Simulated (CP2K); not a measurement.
# H2 (hydrogen) at PBE0/TZV2P-MOLOPT-PBE0-GTH

Aim: the vertical electron affinity of H2 (hydrogen) at PBE0/TZV2P-MOLOPT-PBE0-GTH, from 2 runs. 

Program for the calculation: CP2K 2026.2.

1 further run of the same task is left out (it didn't finish).

**Experimental background.**

H₂ is two protons held by a single σ bond made of one electron pair, and its light nuclei make zero-point motion and isotopic mass matter in almost every measured energy. Coulomb explosion imaging of a supersonic jet gives an equilibrium distance of 1.34 a.u., from a Morse fit to the measured potential [9]. This is unusually short against the accepted value of about 1.4 a.u. and is a poor test of a calculated bond length.

The strength of the bond has been measured very precisely in D₂. Laser spectroscopy of a supersonic beam gives an adiabatic ionization energy of 124745.39374 ± 0.00003 cm⁻¹ between rovibrational ground levels, and a thermochemical cycle then gives D₀ = 36748.36228 ± 0.00003 cm⁻¹ for the centroid of the N = 0 level [5]. The static well depth of D₂ is greater than D₀ by the zero-point energy, roughly 0.19 eV. The static adiabatic ionization energy lies above the measured one by roughly 0.09 eV, because the ion is more weakly bound and has less zero-point energy.

Rotation of H₂ appears in the Raman spectrum of para-enriched gas at about 3 bar and room temperature, with lines at 355 (J = 0→2), 586 (1→3), 812 (2→4) and 1032 cm⁻¹ (3→5) [6]. High in the ground-state well, the v = 11 levels of H₂ with J = 1, 3, 4 and 5 lie at 32937.7554 ± 0.0016, 33186.4791 ± 0.0016, 33380.1025 ± 0.0033 and 33615.5371 ± 0.0018 cm⁻¹ above v = 0, J = 0; they were extracted from two-photon EF–X transitions using known EF level energies [7]. They test the anharmonic part of the potential, not a harmonic frequency.

Electronic excitation weakens the bond. In VUV absorption of D₂, the B state has its v = 0 and v = 1 levels (J = 0) at 90633.47 and 91575.79 cm⁻¹ above the ground level, each ± 0.03 cm⁻¹ [4], a much smaller vibrational spacing than in the ground state. The C ¹Πᵤ⁻ level with v = 0, J = 1 lies at 99424.672 ± 0.006 cm⁻¹, an earlier laser value quoted in [4]. The Q(1) line of the D–X (0,0) band of D₂ is at 113162.66 ± 0.06 cm⁻¹ [8].

Electron energy loss shows broader envelopes. Fits averaged over beam energies of 14–25 keV put the main excitation peak at 12.67 ± 0.02 eV in H₂ and 12.80 ± 0.04 eV in D₂, for gas at about 30 K [2]. A fit with three excitation peaks at 18.6 keV, on gas with 96 % D₂, gives 11.793 ± 0.020, 12.730 ± 0.005 and 14.875 ± 0.011 eV [3]. The two D₂ values near 12.8 eV are not the same quantity: the first is the only excitation peak in its fit, the second is one of three.

The closed shell interacts only weakly with rare gases. At room temperature, the second virial coefficient of the deuteron shielding of dilute D₂, after subtraction of an estimated bulk susceptibility term, is −0.55 ± 0.20 in He, 0.27 ± 0.09 in Ne and −3.78 ± 0.62 ppm mL/mol in Ar [1]. The Ne value is a small difference of two large terms and is opposite in sign to the calculated −0.38 ppm mL/mol, so its sign is not secure.

Sources

[1] "Weak intermolecular interactions in gas-phase NMR" (2011, arXiv:1107.5261)
[2] "Electron scattering on hydrogen and deuterium molecules at 14-25 keV by the "Troitsk nu-mass" experiment" (2016, arXiv:1603.04243)
[3] "Precision measurement of the electron energy-loss function in tritium and deuterium gas for the KATRIN experiment" (2021, arXiv:2105.06930)
[4] "VUV Fourier-transform absorption study of the Lyman and Werner bands in D2" (2012, arXiv:1204.3024)
[5] "Improved Ionization and Dissociation Energies of the Deuterium Molecule" (2022, arXiv:2202.00532)
[6] "Reconversion of Parahydrogen Gas in Surfactant-Coated Glass NMR Tubes" (2023, doi:10.3390/molecules28052329)
[7] "Precision measurements and test of molecular theory in highly excited vibrational states of H2 (v = 11)" (2016, doi:10.1007/s00340-016-6570-1)
[8] "VUV Spectroscopic Study of the D^1\Pi State of Molecular Deuterium" (2013, arXiv:1301.0415)
[9] "Determination of the He-He, Ne-Ne, Ar-Ar, and H$_{2}$ interaction potential by wave function imaging" (2018, arXiv:1802.02787)

The runs below aren't set against these values.

### Step 1. The structure to begin with

H2 has 2 atoms, charge 0, and is taken as a singlet. SMILES: `[H][H]`. Geometry: relaxed at PBE0-D4/def2-TZVP.

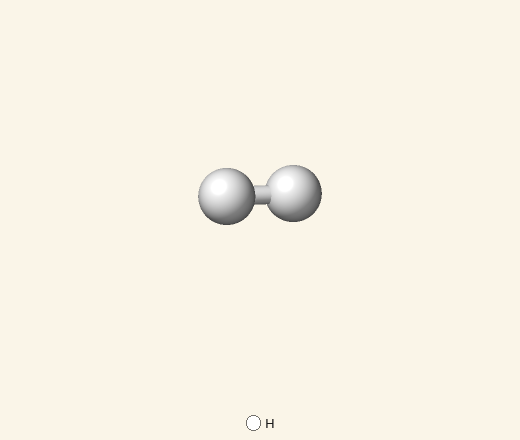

Viewed from a chosen angle; hydrogen white.

### Step 2. The energy at PBE0/TZV2P-MOLOPT-PBE0-GTH

Input file molecule.inp:

```
&global
  project_name molecule
  run_type ENERGY
  print_level MEDIUM
&end global

&force_eval
  method QS
  &dft
    basis_set_file_name BASIS_MOLOPT_UZH
    basis_set_file_name BASIS_ADMM_UZH
    potential_file_name POTENTIAL_UZH
    &qs
      method GPW
      eps_default 1.0E-10
    &end qs
    &mgrid
      cutoff 400
      rel_cutoff 50
      ngrids 4
    &end mgrid
    &poisson
      periodic NONE
      poisson_solver WAVELET
    &end poisson
    &scf
      scf_guess ATOMIC
      eps_scf 1.0E-06
      max_scf 100
      added_mos 3
      &diagonalization
        algorithm STANDARD
      &end diagonalization
      &mixing
        method DIRECT_P_MIXING
        alpha 0.4
      &end mixing
    &end scf
    &xc
      &xc_functional
        &pbe
          scale_x 0.75
          scale_c 1.0
        &end pbe
      &end xc_functional
      &hf
        fraction 0.25
        &screening
          eps_schwarz 1.0E-09
        &end screening
        &memory
          max_memory 1050
        &end memory
      &end hf
    &end xc
    &auxiliary_density_matrix_method
      admm_type ADMMS
      exch_correction_func PBEX
    &end auxiliary_density_matrix_method
    &print
      &moments
        periodic F
        reference COM
        max_moment 1
      &end moments
      &mo ON
        energies T
        occupation_numbers T
        ndigits 6
        &each
          qs_scf 0
        &end each
        add_last NUMERIC
      &end mo
      &hirshfeld OFF
      &end hirshfeld
    &end print
  &end dft
  &subsys
    &cell
      abc 10.6 10.6 10.6
      periodic NONE
    &end cell
    &coord
      UNIT bohr
      H      0.6033896    -0.1874608     0.3127497
      H     -0.6033896     0.1874608    -0.3127497
    &end coord
    &topology
      &center_coordinates
      &end center_coordinates
    &end topology
    &kind H
      basis_set ORB TZV2P-MOLOPT-PBE0-GTH-q1
      basis_set AUX_FIT admm-tzp-q1
      potential GTH-PBE0-q1
    &end kind
  &end subsys
&end force_eval
```

Run with:

```console
$ OMP_NUM_THREADS=1 cp2k.psmp -i molecule.inp > molecule.out 2>&1
```

What it wrote:

```text
CP2K| version string:                                       CP2K version 2026.2
[...]
 GLOBAL| Method name                                                        CP2K
[...]
 GLOBAL| Run type                                                         ENERGY
[...]
 DFT| Spin restricted Kohn-Sham (RKS) calculation                            RKS
 DFT| Multiplicity                                                             1
[...]
 DFT| Charge                                                                   0
[...]
 FUNCTIONAL| PBE:
 QS| Method:                                                                 GPW
[...]
 QS| Density cutoff [a.u.]:                                                200.0
[...]
 QS| Relative density cutoff [a.u.]:                                        25.0
[...]
                             - Atoms:                                          2
[...]
                             - Spherical basis functions:                     28
[...]
 Number of electrons:                                                          2
[...]
     1 P_Mix/Diag. 0.40E+00    2.7     1.09901356        -1.0363689332 -1.04E+00
[...]
    11 DIIS/Diag.  0.76E-07    2.1     0.00000009        -1.1683455205 -3.83E-09
  *** SCF run converged in    11 steps ***
[...]
  Overlap energy of the core charge distribution:               0.00000046796952
  Self energy of the core charge distribution:                 -2.81397772879947
  Core Hamiltonian energy:                                      0.98103068321227
  Hartree energy:                                               1.35959141722455
  Exchange-correlation energy:                                 -0.53014263861911
  Hartree-Fock Exchange energy:                                -0.16484772148812
  Total energy:                                                -1.16834552050037
[...]
                     Mulliken Population Analysis
 #  Atom  Element  Kind  Atomic population                           Net charge
       1     H        1          1.000000                              0.000000
       2     H        1          1.000000                             -0.000000
 # Total charge                              2.000000                  0.000000
[...]
  Dipole moment [Debye]
    X=  0.3251835E-08 Y= -0.1009033E-08 Z=  0.1686020E-08  Total=      0.0000000
 ENERGY| Total FORCE_EVAL ( QS ) energy [hartree]             -1.168345520500365
[...]
```

It took 25 s on 1 thread of Intel Xeon 6975P-C (Granite Rapids), shared host; peak memory 0.98 GiB.

### Step 3. The doublet anion at the same level

Input file job.inp:

```
&GLOBAL
    PROJECT job
    RUN_TYPE ENERGY
    PRINT_LEVEL MEDIUM
&END GLOBAL
&FORCE_EVAL
    METHOD QS
    &DFT
        BASIS_SET_FILE_NAME BASIS_MOLOPT_UZH
        BASIS_SET_FILE_NAME BASIS_ADMM_UZH
        POTENTIAL_FILE_NAME POTENTIAL_UZH
        CHARGE -1
        MULTIPLICITY 2
        SPIN_POLARIZED T
        &QS
            METHOD GPW
            EPS_DEFAULT 1.0E-10
        &END QS
        &MGRID
            CUTOFF 400
            REL_CUTOFF 50
            NGRIDS 4
        &END MGRID
        &POISSON
            PERIODIC NONE
            POISSON_SOLVER WAVELET
        &END POISSON
        &SCF
            SCF_GUESS ATOMIC
            EPS_SCF 1.0E-06
            MAX_SCF 50
            &OT
                MINIMIZER DIIS
                PRECONDITIONER FULL_ALL
            &END OT
            &OUTER_SCF
                EPS_SCF 1.0E-06
                MAX_SCF 5
            &END OUTER_SCF
        &END SCF
        &XC
            &XC_FUNCTIONAL
                &PBE
                    SCALE_X 0.75
                    SCALE_C 1.0
                &END PBE
            &END XC_FUNCTIONAL
            &HF
                FRACTION 0.25
                &SCREENING
                    EPS_SCHWARZ 1.0E-09
                &END SCREENING
                &MEMORY
                    MAX_MEMORY 1050
                &END MEMORY
            &END HF
        &END XC
        &AUXILIARY_DENSITY_MATRIX_METHOD
            ADMM_TYPE ADMMS
            EXCH_CORRECTION_FUNC PBEX
        &END AUXILIARY_DENSITY_MATRIX_METHOD
        &PRINT
            &MOMENTS
                PERIODIC F
                REFERENCE COM
                MAX_MOMENT 1
            &END MOMENTS
            &MO_CUBES
                NLUMO 1
                NHOMO -1
                WRITE_CUBE F
            &END MO_CUBES
            &HIRSHFELD OFF
            &END HIRSHFELD
        &END PRINT
    &END DFT
    &SUBSYS
        &CELL
            ABC 10.6 10.6 10.6
            PERIODIC NONE
        &END CELL
        &COORD
            H      0.319300    -0.099200     0.165500
            H     -0.319300     0.099200    -0.165500
        &END COORD
        &TOPOLOGY
            &CENTER_COORDINATES
            &END CENTER_COORDINATES
        &END TOPOLOGY
        &KIND H
            BASIS_SET ORB TZV2P-MOLOPT-PBE0-GTH-q1
            BASIS_SET AUX_FIT admm-tzp-q1
            POTENTIAL GTH-PBE0-q1
        &END KIND
    &END SUBSYS
&END FORCE_EVAL
```

Run with:

```console
$ OMP_NUM_THREADS=1 cp2k.psmp -i job.inp > job.out 2>&1
```

What it wrote:

```text
CP2K| version string:                                       CP2K version 2026.2
[...]
 GLOBAL| Method name                                                        CP2K
[...]
 GLOBAL| Run type                                                         ENERGY
[...]
 DFT| Spin unrestricted (spin-polarized) Kohn-Sham calculation               UKS
 DFT| Multiplicity                                                             2
[...]
 DFT| Charge                                                                  -1
[...]
 FUNCTIONAL| PBE:
 QS| Method:                                                                 GPW
[...]
 QS| Density cutoff [a.u.]:                                                200.0
[...]
 QS| Relative density cutoff [a.u.]:                                        25.0
[...]
                             - Atoms:                                          2
[...]
                             - Spherical basis functions:                     28
[...]
 Number of electrons:                                                          2
[...]
     1 OT DIIS     0.15E+00    5.7     0.11375007        -0.7451374045 -7.45E-01
[...]
    12 OT DIIS     0.15E+00    5.0     0.00000062        -0.9783315686 -8.85E-10
  *** SCF run converged in    12 steps ***
[...]
  Overlap energy of the core charge distribution:               0.00000046797026
  Self energy of the core charge distribution:                 -2.81397772879947
  Core Hamiltonian energy:                                      1.26138827440120
  Hartree energy:                                               1.49443459512564
  Exchange-correlation energy:                                 -0.70473313518086
  Hartree-Fock Exchange energy:                                -0.21544404209433
  Total energy:                                                -0.97833156857757
[...]
                     Mulliken Population Analysis
 #  Atom  Element  Kind  Atomic population (alpha,beta) Net charge  Spin moment
       1     H        1         0.999999     0.500002    -0.500001     0.499997
       2     H        1         1.000001     0.499998    -0.499999     0.500003
 # Total charge and spin        2.000000     1.000000    -1.000000     1.000000
[...]
  Dipole moment [Debye]
    X=  0.8365162E-06 Y= -0.2601964E-06 Z=  0.4340715E-06  Total=      0.0000010
[...]
 HOMO - LUMO gap [eV] :   13.656932
 ENERGY| Total FORCE_EVAL ( QS ) energy [hartree]             -0.978331568577573
[...]
```

It took 65 s on 1 thread of Intel Xeon 6975P-C (Granite Rapids), shared host; peak memory 1.3 GiB.

### Step 4. What came out

At PBE0/TZV2P-MOLOPT-PBE0-GTH:

| quantity | value |
| --- | --- |
| singlet H2: total energy | -1.16835 Eh |
| singlet H2: dipole moment | 0.00 D |
| singlet H2: HOMO energy | -11.91 eV |
| singlet H2: LUMO energy | 2.91 eV |
| singlet H2: HOMO–LUMO gap | 14.82 eV |
| doublet anion: total energy | -0.97833 Eh |
| doublet anion: HOMO energy (highest over α and β) | 7.73 eV |
| doublet anion: LUMO energy (lowest over α and β) | 11.48 eV |
| doublet anion: ⟨S²⟩ | 0.751 |
| vertical electron affinity (to the doublet anion) | -5.171 eV |

In words: The anion lies 5.17 eV (119 kcal/mol) above the neutral: the electron isn't bound at this level, and such a value depends on the basis. Without diffuse functions anions come out too high. The HOMO (doublet anion) lies at positive energy, 7.73 eV; only total energies tell whether the electron is bound.
